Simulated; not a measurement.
## Tl2NiF4: exchange against the Hubbard U, a fit and a prediction

How does one exchange coupling of Tl2NiF4 follow the Hubbard U? One row of the series is withheld as a test of the fit.

Method: PBEsol with U = 6 eV on Ni d; plane-wave spin-polarised DFT, collinear, default PAW files, exchange couplings from one run's states.

In doubt: couplings from runs with rigid moments are approximate, which bears on exchange couplings and what follows from them.

### Step 1. Starting point

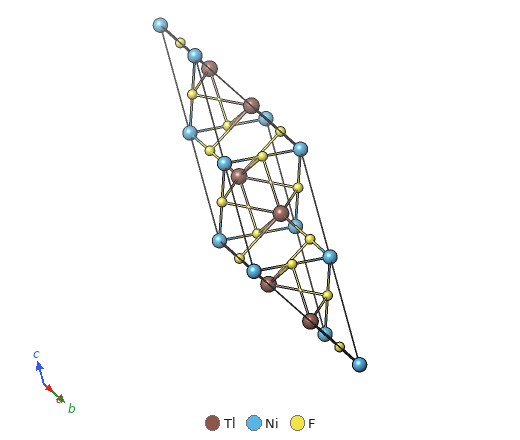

The cell as given, slightly off an axis (thallium brown, nickel blue, fluorine yellow). Some periodic images of atoms are drawn too.

### Step 2. The reference run

input.yaml

```yaml
crystal:
  lattice:
    - [-2.02587001, 2.02587001, 6.94334045]
    - [2.02587001, -2.02587001, 6.94334045]
    - [4.05174002, 4.05174002, -13.8866809]
  atoms:
    - { symbol: Tl, position: [0.35042292, 0.35042292, 0.0] }
    - { symbol: Tl, position: [0.35042292, 0.35042292, 0.5] }
    - { symbol: Tl, position: [0.64957708, 0.64957708, 0.0] }
    - { symbol: Tl, position: [0.64957708, 0.64957708, 0.5] }
    - { symbol: Ni, position: [0.0, 0.0, 0.0], spin: 1.7 }
    - { symbol: Ni, position: [0.0, 0.0, 0.5], spin: -1.7 }
    - { symbol: F, position: [0.14268283, 0.14268283, 0.0] }
    - { symbol: F, position: [0.14268283, 0.14268283, 0.5] }
    - { symbol: F, position: [0.85731717, 0.85731717, 0.0] }
    - { symbol: F, position: [0.85731717, 0.85731717, 0.5] }
    - { symbol: F, position: [0.5, 0.0, 0.25] }
    - { symbol: F, position: [0.5, 0.0, 0.75] }
    - { symbol: F, position: [0.0, 0.5, 0.25] }
    - { symbol: F, position: [0.0, 0.5, 0.75] }
magnetization:
  spin_polarized: true
kpoints:
  mp_grid: { grid: [8, 8, 4] }
  band_path:
    path:
      - [0.0, 0.0, 0.0]
      - [-0.5, -0.5, 1.0]
      - [-0.2925653525, -0.7074346475, 1.0]
      - [0.2925653525, -0.2925653525, 0.0]
      - [0.0, 0.0, 0.0]
      - [0.0, 0.0, -0.5]
      - [0.2925653525, -0.2925653525, -0.5]
    npoints: 11
hamiltonian:
  xc: pbesol
  hubbard:
    sites: [{ species: Ni, l: d, u_eff: 6.0, starting_ns: occupation_matrices }]
    projectors: ortho-atomic
scf:
  occupations: { method: fermi_dirac, width: 0.1 }
  lower_state_search: "off"
output:
  write_bands: true
  eigenstates:
    nscf_kmesh: { grid: [8, 8, 4] }
    top_band: c108
    exchange_couplings: { magnetic: [{ species: Ni }], moments: rigid }
checkpoint:
  read: ground.run
```

The run is started by

```bash
> dft run input.yaml --threads 4 --pin off --max-ram 8192MiB --backend cpu --events-out ev --progress --plain --runs-dir out
```

Numbers of over 12 decimals in the logs are rounded to 6 here.

Log:

```text
[...]
k-point 0 ↑: bands = [... 68 lower, 4.0964, 4.2242, 4.8690, 5.1036, 9.3611, 10.1371, 10.2952, 10.3447, ... 13 higher]
  k-point 1 ↑: bands = [... 68 lower, 4.4829, 4.7048, 5.1494, 5.2269, 9.5521, 10.0463, 10.2384, 10.4727, ... 13 higher]
  k-point 2 ↑: bands = [... 68 lower, 4.8296, 5.2591, 5.2620, 5.3297, 9.7726, 9.9613, 10.4506, 10.7038, ... 13 higher]
  k-point 54 ↓: bands = [... 68 lower, 5.0830, 5.1713, 5.1998, 5.2398, 9.9607, 10.0493, 10.4582, 10.4591, ... 13 higher]
Occupation matrices written to <dir>
[key lines of the parts left out:]
SCF converged after 17 iterations
Magnetization: 0.0000 μB (72.0000 up, 72.0000 down)
Free energy (F): -63195.657538 eV
Fermi energy:    7.439454 eV
```

The job ended after 2.1 min (4 threads of Intel Xeon Platinum 8488C (Sapphire Rapids), shared host; peak memory 3.4 GiB; 8.4 min of CPU time).

The state is antiferromagnetic, the couplings are taken by the formula for rigid moments, and E = −Σ J_ij e_i·e_j over ordered pairs of unit vectors. The series follows the Ni–Ni pairs at 4.05 Å that are the strongest in this run. The other runs read the same saved state with another U_eff and converge it again.

### Step 3. The series

| U (eV) | J (meV) | mean-field temperature (K) | largest moment (μB) | cheapest rotation on the mesh | gap |
| --- | --- | --- | --- | --- | --- |
| 0 | -15.03 | 494 | 1.53 | not negative | open |
| 2.4 | -10.68 | 336 | 1.64 | not negative | open |
| 4.2 | -7.983 | 248 | 1.68 | not negative | open |
| 6 | -5.911 | 182 | 1.72 | not negative | open |
| 7.8 | ? | ? | ? | ? | ? |
| 9.6 | -3.19 | 97.5 | 1.77 | not negative | open |

The cheapest rotation is the lowest energy of a small turn of the moments; a negative one marks a state that is not the lowest by its couplings. Wanted: J at U = 7.8 eV.

### Step 4. The fit

As a first guess: antiferromagnetic exchange by virtual hops, direct or through an anion, goes as t²/(U + Δ) in its simplest form, with a hopping t and an offset Δ that U does not change. Then 1/|J| is a straight line in U: 1/|J| = a + b U.

| x = U | y = 1/\|J\| | x − x̄ | y − ȳ | fit |
| --- | --- | --- | --- | --- |
| 0 | 0.06653 | -4.44 | -0.0871 | 0.03925 |
| 2.4 | 0.09363 | -2.04 | -0.0600 | 0.1011 |
| 4.2 | 0.1253 | -0.240 | -0.0284 | 0.1474 |
| 6 | 0.1692 | 1.56 | 0.0156 | 0.1938 |
| 9.6 | 0.3135 | 5.16 | 0.160 | 0.2865 |

With x̄ = 4.440 and ȳ = 0.1536, least squares gives b = Σ(x − x̄)(y − ȳ)/Σ(x − x̄)² = 0.02576 and a = ȳ − b x̄ = 0.03925. At x = 7.8 the line gives y = 0.2402, so J = -4.16 meV.

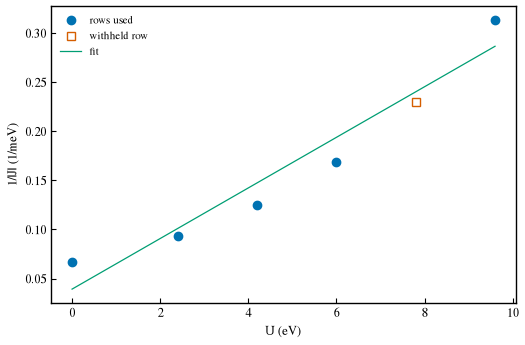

The straight-line fit, with the withheld run beside it.

### Step 5. Summary of results

```
J predicted by the fit                     : -4.16 meV
J of the withheld run                      : -4.35 meV
mean-field temperature of the withheld run : 133 K
largest moment of the withheld run         : 1.75 μB
its cheapest rotation and gap              : not negative, open
```

**Reading.** The fit predicts -4.16 meV, and the withheld run gave -4.35 meV: a miss of 4.3 %. The line holds the rows used within 70 % of J, so this law does not describe the series. No offset Δ is read from this fit. A straight line in J itself holds these rows as well or better (within 30 %), so the series does not single out the hopping form. In 6 of the 6 runs the program gave no Tyablikov temperature (state not lowest and mean unsettled).

To bear in mind: Couplings at rigid moments can miss size and sign. Temperatures are mean-field values for classical spins, which lie above the model's own transition. Against total energies, these couplings put the other orders at 23 meV («antiferro q=(0,1/2,0) +−», self-consistent 22) and 47 meV («ferro +», self-consistent 45) a magnetic atom above «antiferro q=(0,0,1/2) +−» (free energies at a smearing of 0.1 eV; pairs out to 11.0 Å, the last 1 Å of which moves the sums by up to 3.4e-4 meV; q in fractions of the reciprocal vectors of the smallest cell). The cell is a computed entry of a database, at its computed volume; whether it is the phase that this substance takes at low temperature was not checked, so the results belong to this structure alone. Left out of this account: 6 Monte Carlo runs that failed a check (kept pairs that miss the full mean field or do not join the spins in all directions, a cold end out of equilibrium, or a doubtful anisotropy). The program's own search for lower states was off in the run that this rests on.

[Logs and program files are shortened in this print: banners, set-up blocks, solver, clock and traceback lines can be left out without a mark of their own.]

[Logs are printed without paths, hosts, clocks, repeated set-up lines and the standing remarks that a program may print on its own settings, such as how far it seeks lower states.]

[Hosts, paths, dates, database ids (printed as entryN), source tags and the programs' standing remarks are cut or masked in the printed files.]

[Where a cell is said to come from a database of computed structures, the database is the Materials Project.]
